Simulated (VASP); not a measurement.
# Infrared lines of MgTe

MgTe (space group Fm3̄m, No. 225), a = 5.843 Å. Zone-centre modes computed with LDA in VASP, at the computed lattice constants. Each line is drawn with a width of 8 cm⁻¹, chosen for the plot; the lines are those of transverse modes, and the longitudinal ones of polar modes lie higher.

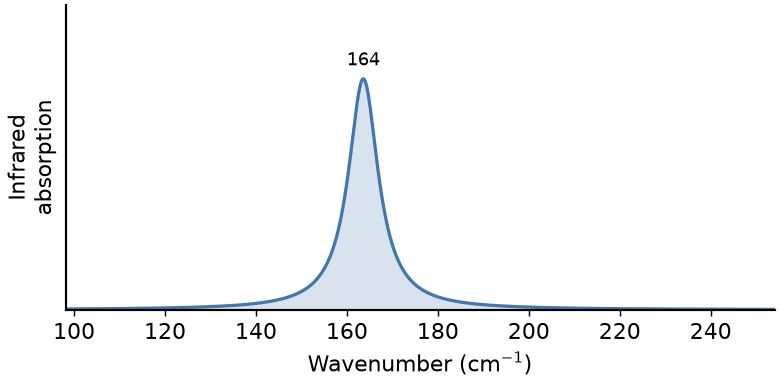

With two atoms in the primitive cell there are 3 optical modes. The two transverse ones lie at 163.6 cm⁻¹; the longitudinal one is lifted by its electric field.

This is not the usual form of MgTe, which has the space group P6₃mc.

The run (VASP, DFPT phonons and dielectric response, LDA, MgTe, 2 atoms, k-mesh 12×12×12, cutoff 500 eV) took 65 s on 4 MPI ranks of Intel Xeon 6975P-C (Granite Rapids), shared host.
